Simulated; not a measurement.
# Run report: Al₃Ru₃H, single-point calculation

System: Al₃Ru₃H (slab, 7 atoms in the cell).
Method: DFT, PBEsol, plane waves, PAW, no spin polarisation.

The structure derives from an entry of the Crystallography Open Database. Some settings of this run were made unusual or wrong on purpose.

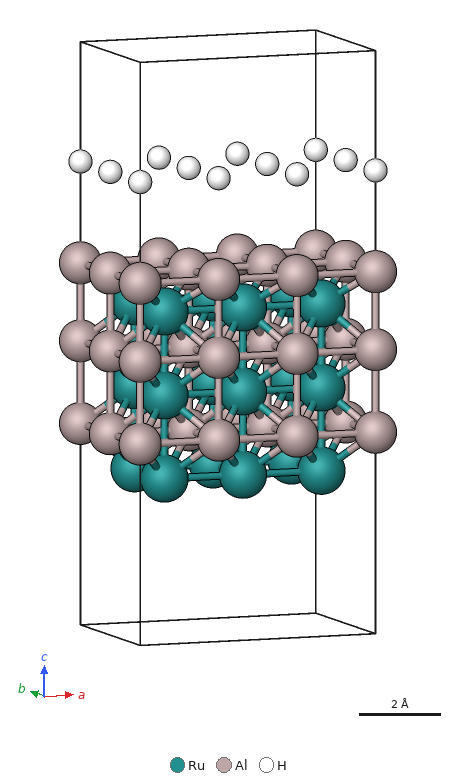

Fig. 1: The structure (ball-and-stick view of the 3 × 2 repeat of the cell, with the vacuum cut short, seen slightly off an axis).

**What the run reported**

| quantity | value |
| --- | --- |
| outcome | converged |
| electrons treated | 58 |
| free energy | −18918.3705 eV |
| Fermi energy | 15.592 eV |
| gap on the k-point mesh | none (metallic) |
| largest force (length of the vector) | 51.624 eV/Å |
| hardware | 1 thread of Intel Xeon @ 2.50GHz (Skylake/Cascade Lake), 189 GiB of memory available, shared host |
| wall time | 2.1 min |
| peak memory | 0.36 GiB |

A setting was made wrong on purpose: a lattice far too small (`crystal.lattice`). The atoms are squeezed together and the pressure is enormous. The program still converged, but the numbers can't be taken as results for the intended system. Notes on the run: the density in the vacuum is higher than it should be, so vacuum levels may be off.

**The input**
```yaml
crystal:
  lattice:
    - [2.08348548, 0.0, 0.0]
    - [0.0, 2.08348548, 0.0]
    - [0.0, 0.0, 18.50871369]
  atoms:
    - { symbol: Ru, position: [0.5, 0.5, 0.3214702059] }
    - { symbol: Al, position: [0.0, 0.0, 0.3777541139] }
    - { symbol: Ru, position: [0.5, 0.5, 0.4340380218] }
    - { symbol: Al, position: [0.0, 0.0, 0.4895652445] }
    - { symbol: Ru, position: [0.5, 0.5, 0.5475026899] }
    - { symbol: Al, position: [0.0, 0.0, 0.594989304] }
    - { symbol: H, position: [0.0, 0.0, 0.7319964901] }
basis:
  ecutwfc: 420
kpoints:
  mp_grid: { grid: [10, 10, 1] }
hamiltonian:
  xc: pbesol
scf:
  occupations: { method: gaussian, width: 0.1 }
  max_iter: 50
output:
  forces: true
  eigenvalues: true
  stress: true
efield:
  axis: 3
  dipole_correction: true
  ramp_width: 0.04
```

Command:
```bash
dft run input.yaml --threads 1 --pin off --max-ram 2560MiB --backend cpu --events-out ev --progress --plain --runs-dir out
```

**Output**
```
Engine: dft, x86_64-unknown-linux-gnu
Pseudopotentials: kind: paw
Pseudopotential: Ru, paw, valence charge 16, recommended cutoff 420 eV (normal), Ru.paw
Pseudopotential: Al, paw, valence charge 3, recommended cutoff 420 eV (normal), Al.paw
Pseudopotential: H, paw, valence charge 1, recommended cutoff 420 eV (normal), H.paw
Functional definition: PBEsol
  exchange = pbesol_x
  correlation = pbesol_c
Crystal: 7 atoms, lattice volume = 80.345 Å³
Basis set: ecut = 420 eV, 1577 PW (Γ), exchange–correlation on 30×30×250 points (8 copies of the dense FFT grid, shifted against one another)
Bands: 36, of which v1, the nominal top of the filled ones, is band 29 counted from 1 (28 counted from 0)
Symmetry: 8 space group operations
Space group: P4mm (ITA 99), of the structure as read, at distance tolerance 4.3e-5 Å
k-points: 21 of 100
Non-local potential: Ru, projectors of the file, l = 0: 3, l = 1: 2, l = 2: 2, l = 3: 1
Non-local potential: Al, projectors of the file, l = 0: 2, l = 1: 2, l = 2: 1
Non-local potential: H, projectors of the file, l = 0: 2, l = 1: 1
PAW form: soft (Blöchl's): semilocal exchange-correlation on the pseudo side does not see the compensation charge
PAW frozen core: Ru, regenerated for the run's functional, and the local potential with it (the file was generated under x = pbe(κ = 0.804, μ = 0.2195149727645171), c = pbe(β = 0.06672455060314922))
PAW frozen core: Al, regenerated for the run's functional, and the local potential with it (the file was generated under x = pbe(κ = 0.804, μ = 0.2195149727645171), c = pbe(β = 0.06672455060314922))
PAW one-centre angular grid: Ru, 590 points (default); XC on 64 Gauss nodes
PAW one-centre angular grid: Al, 110 points (default); XC on 64 Gauss nodes
PAW one-centre angular grid: H, 110 points (default); XC on 64 Gauss nodes
Initial density: superposition of atomic densities (neutral atoms: chi_scale 0, normalization atom), corrected by the library's trained network
Initial wavefunctions: pseudopotential atomic-orbital guess
Functional: x = pbesol(κ = 0.804, μ = 0.12345679012345678), c = pbesol(β = 0.046)
SCF iter   1: F=—  HF=-19619.109656 eV  |F-HF|=—  |Δ(HF+E_count)|=         —  Δρ=1.13e0  dr2=8.32e3  ethr=1.77e-3  p=-0.405 e·Å  D=-9.12e-1 V/Å  ΔV_dip=16.89 eV  dr2_dipole=2.46e3  V_vac-E_F(+/−)=22.15/5.35 eV  ⟨swp⟩=63.7  Hψ=18789  notcnv=0  defer=38
efield: sawtooth ramp at fractional position 0.0067 (placed from the atoms, in the widest stretch of the axis that holds none; the zero of the levels goes with the place), width 0.0400; the density the first Hamiltonian is built on has a dipole p = -0.405 e·Å; the dipole correction subtracts the counter field D = -9.12e-1 V/Å, which shifts the + side's vacuum level by +16.89 eV against the − side's; the planar-averaged density in the ramp window peaks in size at 6.7e-3 e/Å³
preconditioner: auto → none  [insulator: Δε(μ)=0.723 eV  Ē_g=19.146 eV  σ=0.100 eV  W_gap=1.00  n_scr=14 (ndim 8)  ℏωp=19.3 eV  f_vac=0.438  D(μ)=0.00/eV (n_scr^D=0)  ε∞_Penn≈2.0]
SCF iter   2: F=—  HF=-49893.676306 eV  |F-HF|=—  |Δ(HF+E_count)|=    3.03e4  Δρ=2.05e0  dr2=1.56e5  ethr=1.77e-3  p=22.960 e·Å  D=5.17e1 V/Å  ΔV_dip=-957.07 eV  dr2_dipole=1.95e5  V_vac-E_F(+/−)=-62.88/894.23 eV  ⟨swp⟩=46.0  Hψ=47210  notcnv=276  defer=145  recentre
preconditioner: auto → LDOS  [insulator: Δε(μ)=0.210 eV  Ē_g=34.684 eV  σ=0.100 eV  W_gap=0.73  n_scr=14 (ndim 8)  ℏωp=27.8 eV  f_vac=0.458  D(μ)=0.79/eV (n_scr^D=6)  ε∞_Penn≈1.6  β→1.0]
SCF iter   3: F=—  HF=-19831.013742 eV  |F-HF|=—  |Δ(HF+E_count)|=    3.01e4  Δρ=1.36e0  dr2=1.76e4  ethr=1.77e-3  p=1.419 e·Å  D=3.20e0 V/Å  ΔV_dip=-59.15 eV  dr2_dipole=5.03e3  V_vac-E_F(+/−)=7.71/66.54 eV  ⟨swp⟩=40.2  Hψ=27682  notcnv=5  defer=134
SCF iter   4: F=—  HF=-19194.930845 eV  |F-HF|=—  |Δ(HF+E_count)|=    6.36e2  Δρ=5.93e-1  dr2=4.28e3  ethr=1.77e-3  p=-1.915 e·Å  D=-4.31e0 V/Å  ΔV_dip=79.82 eV  dr2_dipole=3.51e3  V_vac-E_F(+/−)=63.82/-15.26 eV  ⟨swp⟩=30.0  Hψ=18733  notcnv=0  defer=96
SCF iter   5: F=—  HF=-19007.663346 eV  |F-HF|=—  |Δ(HF+E_count)|=    1.87e2  Δρ=5.01e-1  dr2=3.44e2  ethr=1.77e-3  p=-0.636 e·Å  D=-1.43e0 V/Å  ΔV_dip=26.52 eV  dr2_dipole=3.20e0  V_vac-E_F(+/−)=38.30/12.54 eV  ⟨swp⟩=23.0  Hψ=10663  notcnv=0  defer=97
SCF iter   6: F=—  HF=-19086.624953 eV  |F-HF|=—  |Δ(HF+E_count)|=    7.90e1  Δρ=4.72e-1  dr2=5.20e3  ethr=1.77e-3  p=-1.764 e·Å  D=-3.97e0 V/Å  ΔV_dip=73.52 eV  dr2_dipole=3.58e3  V_vac-E_F(+/−)=38.77/-33.53 eV  ⟨swp⟩=22.4  Hψ=10642  notcnv=0  defer=72  recentre
SCF iter   7: F=—  HF=-18948.756954 eV  |F-HF|=—  |Δ(HF+E_count)|=    1.38e2  Δρ=2.34e-1  dr2=8.24e2  ethr=1.77e-3  p=-0.806 e·Å  D=-1.81e0 V/Å  ΔV_dip=33.59 eV  dr2_dipole=4.09e2  V_vac-E_F(+/−)=31.19/0.01 eV  ⟨swp⟩=19.5  Hψ=8163  notcnv=0  defer=92
SCF iter   8: F=—  HF=-19113.523920 eV  |F-HF|=—  |Δ(HF+E_count)|=    1.65e2  Δρ=5.29e-1  dr2=7.52e3  ethr=1.77e-3  p=-0.836 e·Å  D=-1.88e0 V/Å  ΔV_dip=34.85 eV  dr2_dipole=6.18e3  V_vac-E_F(+/−)=13.48/-19.74 eV  ⟨swp⟩=19.6  Hψ=9028  notcnv=0  defer=98  recentre
SCF iter   9: F=—  HF=-18932.538413 eV  |F-HF|=—  |Δ(HF+E_count)|=    1.81e2  Δρ=1.51e-1  dr2=1.31e2  ethr=1.77e-3  p=-0.032 e·Å  D=-7.30e-2 V/Å  ΔV_dip=1.35 eV  dr2_dipole=8.38e-1  V_vac-E_F(+/−)=7.94/8.55 eV  ⟨swp⟩=16.1  Hψ=7442  notcnv=0  defer=75
SCF iter  10: F=—  HF=-18924.331149 eV  |F-HF|=—  |Δ(HF+E_count)|=    8.21e0  Δρ=1.14e-1  dr2=1.30e2  ethr=1.77e-3  p=-0.421 e·Å  D=-9.48e-1 V/Å  ΔV_dip=17.54 eV  dr2_dipole=9.91e1  V_vac-E_F(+/−)=16.08/0.20 eV  ⟨swp⟩=12.3  Hψ=4019  notcnv=0  defer=82
SCF iter  11: F=—  HF=-18923.049374 eV  |F-HF|=—  |Δ(HF+E_count)|=    1.28e0  Δρ=1.02e-1  dr2=6.28e1  ethr=1.77e-3  p=-0.294 e·Å  D=-6.62e-1 V/Å  ΔV_dip=12.25 eV  dr2_dipole=1.73e1  V_vac-E_F(+/−)=9.92/-1.30 eV  ⟨swp⟩=11.7  Hψ=3761  notcnv=0  defer=67
SCF iter  12: F=—  HF=-18919.709896 eV  |F-HF|=—  |Δ(HF+E_count)|=    3.34e0  Δρ=5.56e-2  dr2=2.32e1  ethr=1.77e-3  p=-0.147 e·Å  D=-3.31e-1 V/Å  ΔV_dip=6.12 eV  dr2_dipole=8.77e0  V_vac-E_F(+/−)=6.94/1.20 eV  ⟨swp⟩=9.3  Hψ=2240  notcnv=0  defer=62
SCF iter  13: F=—  HF=-18918.504121 eV  |F-HF|=—  |Δ(HF+E_count)|=    1.21e0  Δρ=1.93e-2  dr2=1.70e0  ethr=1.77e-3  p=-0.062 e·Å  D=-1.40e-1 V/Å  ΔV_dip=2.59 eV  dr2_dipole=7.93e-1  V_vac-E_F(+/−)=5.76/3.15 eV  ⟨swp⟩=8.5  Hψ=2188  notcnv=0  defer=62
SCF iter  14: F=—  HF=-18918.374025 eV  |F-HF|=—  |Δ(HF+E_count)|=   1.30e-1  Δρ=6.20e-3  dr2=1.94e-1  ethr=1.77e-3  p=-0.071 e·Å  D=-1.60e-1 V/Å  ΔV_dip=2.96 eV  dr2_dipole=6.30e-3  V_vac-E_F(+/−)=6.18/3.30 eV  ⟨swp⟩=6.0  Hψ=1452  notcnv=0  defer=54
SCF iter  15: F=—  HF=-18918.369622 eV  |F-HF|=—  |Δ(HF+E_count)|=   4.40e-3  Δρ=2.35e-3  dr2=4.77e-2  ethr=3.34e-4  p=-0.052 e·Å  D=-1.18e-1 V/Å  ΔV_dip=2.19 eV  dr2_dipole=1.40e-2  V_vac-E_F(+/−)=6.06/3.89 eV  ⟨swp⟩=5.1  Hψ=1603  notcnv=0  defer=50
SCF iter  16: F=—  HF=-18918.368889 eV  |F-HF|=—  |Δ(HF+E_count)|=   7.33e-4  Δρ=1.43e-3  dr2=9.78e-3  ethr=8.22e-5  p=-0.051 e·Å  D=-1.14e-1 V/Å  ΔV_dip=2.11 eV  dr2_dipole=2.81e-3  V_vac-E_F(+/−)=6.01/3.91 eV  ⟨swp⟩=5.9  Hψ=1247  notcnv=0  defer=47
SCF iter  17: F=—  HF=-18918.370456 eV  |F-HF|=—  |Δ(HF+E_count)|=   1.57e-3  Δρ=7.63e-4  dr2=8.73e-3  ethr=1.69e-5  p=-0.051 e·Å  D=-1.14e-1 V/Å  ΔV_dip=2.12 eV  dr2_dipole=8.34e-3  V_vac-E_F(+/−)=6.00/3.88 eV  ⟨swp⟩=4.6  Hψ=1370  notcnv=0  defer=45
SCF iter  18: F=—  HF=-18918.370364 eV  |F-HF|=—  |Δ(HF+E_count)|=   9.21e-5  Δρ=3.82e-4  dr2=9.46e-4  ethr=1.50e-5  p=-0.052 e·Å  D=-1.18e-1 V/Å  ΔV_dip=2.18 eV  dr2_dipole=7.92e-4  V_vac-E_F(+/−)=6.01/3.83 eV  ⟨swp⟩=2.5  Hψ=916  notcnv=0  defer=44
SCF iter  19: F=—  HF=-18918.370371 eV  |F-HF|=—  |Δ(HF+E_count)|=   6.25e-6  Δρ=1.90e-4  dr2=1.38e-4  ethr=1.63e-6  p=-0.053 e·Å  D=-1.20e-1 V/Å  ΔV_dip=2.22 eV  dr2_dipole=3.44e-5  V_vac-E_F(+/−)=6.01/3.79 eV  ⟨swp⟩=3.5  Hψ=1062  notcnv=0  defer=43
SCF iter  20: F=—  HF=-18918.370381 eV  |F-HF|=—  |Δ(HF+E_count)|=   1.07e-5  Δρ=1.23e-4  dr2=1.15e-4  ethr=2.39e-7  p=-0.054 e·Å  D=-1.22e-1 V/Å  ΔV_dip=2.26 eV  dr2_dipole=6.62e-5  V_vac-E_F(+/−)=6.02/3.76 eV  ⟨swp⟩=5.9  Hψ=1872  notcnv=0  defer=43
SCF iter  21: F=—  HF=-18918.370380 eV  |F-HF|=—  |Δ(HF+E_count)|=   1.36e-6  Δρ=6.15e-5  dr2=2.61e-5  ethr=1.98e-7  p=-0.054 e·Å  D=-1.22e-1 V/Å  ΔV_dip=2.27 eV  dr2_dipole=1.11e-5  V_vac-E_F(+/−)=6.02/3.75 eV  ⟨swp⟩=1.4  Hψ=760  notcnv=0  defer=43
SCF iter  22: F=—  HF=-18918.370523 eV  |F-HF|=—  |Δ(HF+E_count)|=   1.44e-4  Δρ=1.67e-5  dr2=9.90e-7  ethr=4.50e-8  p=-0.055 e·Å  D=-1.23e-1 V/Å  ΔV_dip=2.27 eV  dr2_dipole=1.52e-7  V_vac-E_F(+/−)=6.02/3.74 eV  ⟨swp⟩=3.8  Hψ=1153  notcnv=0  defer=43
SCF iter  23: F=—  HF=-18918.370523 eV  |F-HF|=—  |Δ(HF+E_count)|=   5.08e-7  Δρ=8.26e-6  dr2=1.73e-7  ethr=1.71e-9  p=-0.055 e·Å  D=-1.23e-1 V/Å  ΔV_dip=2.28 eV  dr2_dipole=6.96e-9  V_vac-E_F(+/−)=6.02/3.74 eV  ⟨swp⟩=10.3  Hψ=2603  notcnv=0  defer=43
SCF iter  24: F=-18918.370524 eV  HF=-18918.370524 eV  |F-HF|=1.84e-8  |Δ(HF+E_count)|=   1.23e-6  Δρ=3.07e-6  dr2=1.64e-8  ethr=1.72e-10  p=-0.055 e·Å  D=-1.23e-1 V/Å  ΔV_dip=2.28 eV  dr2_dipole=4.94e-9  V_vac-E_F(+/−)=6.02/3.74 eV  ⟨swp⟩=48.3  Hψ=11783  notcnv=0
WARN: efield: at this solve's end the planar-averaged density reaches 1.11e-4 e/Å³ inside the ramp window [0.9527, 0.1008] (bound 1e-5 e/Å³); the window's nearer edge stands 4.09 Å from this solve's nearest atom along the axis. Its work functions, free energy, forces, stress, dipole, levels and responses can be off, and this figure does not tell by how much. The cell may have no vacuum along `efield.axis`. A short vacuum, a low `basis.ecutwfc` or `basis.ecutrho_ratio` and negative occupations (`scf.occupations.method`) can put density there. See the manual's quickstart, § The vacuum guard
SCF 1 converged in 24 iterations: F = -18918.370524 eV  dr2 = 1.64e-8
  greatest PAW one-centre occupation: 1.088 electrons in one spin orbital (limit 2), on the Ru atom at site 4 (counted from 0), in its partial waves of l = 1
```

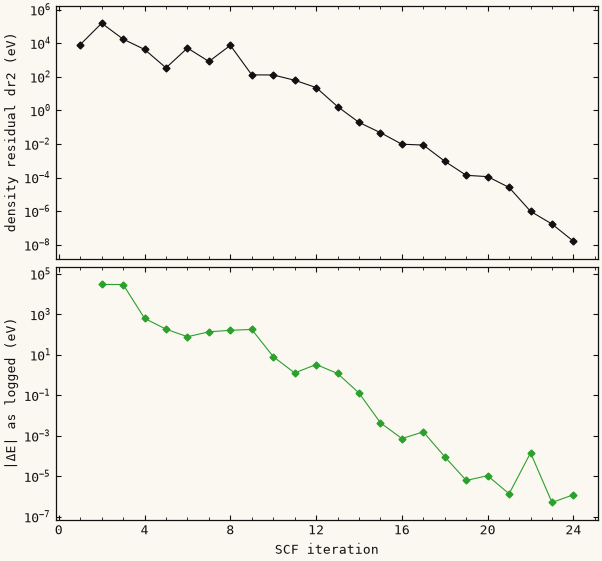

Fig. 2: Convergence of the self-consistent field: density residual dr2 and size of the energy change against the SCF iteration. The residual falls unevenly and jumps up by a factor of two or more 3 times on the way down.

```
SCF converged after 24 iterations
Free energy (F): -18918.370524 eV
Harris-Foulkes:  -18918.370524 eV  (|F-HF|=1.84e-8)
Internal energy: -18918.352164 eV  (E = F + TS)
E sigma→0 (E₀):  -18918.361344 eV
Entropy (-TS):   -0.018360 eV (-2.623 meV/atom)
Fermi energy:    15.591659 eV
Dipole field:    D = -0.123129 V/Å  (p = -0.054671 e·Å, saw-weighted, corrected)
Work function:   Φ+ = 6.0175 eV   Φ− = 3.7383 eV
Levels:          The Fermi level and band energies are counted from a zero that moves with the ramp; work functions are not
Vacuum region:   at the solve's end the planar-averaged density reaches 1.11e-4 e/Å³ inside the ramp window [0.9527, 0.1008] (bound 1e-5 e/Å³)
--- Per-component energies (eV) ---
  E_band       = -701.510836
  E_kinetic    = 1987.262074
  E_local      = -93932.260008  (includes V_loc(G=0)·N_el)
  E_nonlocal   = 1228.775180
  E_hartree    = 45859.129280
  E_xc         = -780.765994
  E_vxc        = -922.640674  (∫ρ·V_xc dr)
  E_paw        = -11639.372848  (= ΣΔE_a)
  E_vpaw       = -770.492990  (= ΣTr[D̂ρ^β])
  E_aug_tail   = -0.001603  (compensation charges beyond the density's cutoff)
  E_efield     = 0.003366  (sawtooth field / dipole correction)
  E_vefield    = -10.438762  (∫n·V_field dr)
  E_ewald      = 38358.061084
  E_core_change = 0.817305  (= ΣΔE_core)
  E_smearing   = -0.018360  (= −TS)
  E_closure    = -0.000000  (closes the sum)
  Σ components = -18918.370524   (vs F -18918.370524, Δ=0.00e0)
--- Forces (eV/Å), atoms counted from 1 ---
  atom   1  Ru    -0.00000000     0.00000000   -50.10392960
  atom   2  Al     0.00000000     0.00000000    -5.74449756
  atom   3  Ru    -0.00000000     0.00000000    -1.03426816
  atom   4  Al     0.00000000     0.00000000    -0.61650198
  atom   5  Ru    -0.00000000     0.00000000     6.44379561
  atom   6  Al    -0.00000000     0.00000000    51.62354548
  atom   7  H      0.00000000     0.00000000    -0.56786955
  max |Σ_I F_I| component: 2.74e-4 eV/Å
--- Stress (GPa, compression-positive) ---
      644.166465       0.000000      -0.000000
        0.000000     644.166465       0.000000
       -0.000000       0.000000     546.253642
  P = ⅓ Tr σ = 611.5289 GPa (6115.289 kbar)
--- Band table (eV; the first three rows and the last of 21) ---
  k-point 0: bands = ["-62.6500", "-62.1249", "-59.4048", "-34.9543", "-32.3112", "-30.6663", "-30.6663", "-30.2618", "-30.2618", "-29.1705", "-27.1024", "-27.1024", "-2.9436", "-1.6373", "-1.4061", "0.5340", "1.3443", "3.0192", "4.7288", "5.0797", "7.9838", "7.9838", "8.4975", "10.9091", "10.9091", "11.1704", "12.9415", "13.2528", "14.0803", "14.9690", "14.9690", "16.2882", "18.1818", "18.6352", "19.3125", "21.5054"]
  k-point 1: bands = ["-62.5589", "-62.0480", "-59.3224", "-34.8565", "-32.2417", "-31.3023", "-30.8774", "-30.6227", "-30.2089", "-29.1132", "-27.6847", "-27.0535", "-2.3508", "-1.0345", "-0.8062", "1.3091", "1.7804", "3.4940", "5.0218", "5.3659", "5.9070", "7.9603", "9.4939", "9.7203", "10.9063", "11.6504", "11.9396", "12.8248", "12.9339", "14.9074", "15.0530", "17.2067", "17.7613", "19.2116", "19.7068", "21.8780"]
  k-point 2: bands = ["-62.3140", "-61.8418", "-59.1011", "-34.5950", "-32.8320", "-32.3709", "-32.0325", "-30.5074", "-30.0675", "-29.1128", "-28.9413", "-26.9232", "-1.4819", "-0.0597", "0.7172", "1.9233", "3.6693", "4.0864", "4.4940", "5.0221", "7.7415", "7.8970", "9.0595", "9.6973", "10.4194", "10.4590", "11.0384", "11.2197", "12.5973", "14.9126", "15.5312", "15.6420", "19.1411", "20.5850", "21.8448", "22.4678"]
  k-point 20: bands = ["-60.8308", "-60.3106", "-57.5584", "-35.3336", "-35.3336", "-34.9373", "-34.9373", "-33.4512", "-31.4927", "-31.4927", "-30.9888", "-27.8909", "-4.0943", "-3.0296", "-0.8649", "-0.8649", "1.4216", "2.7555", "2.7555", "5.0131", "7.5134", "7.5134", "11.0524", "17.3529", "17.3529", "17.7522", "19.9600", "20.1080", "20.4811", "21.7822", "21.7822", "23.6798", "24.3379", "25.2836", "25.5737", "25.5737"]
```
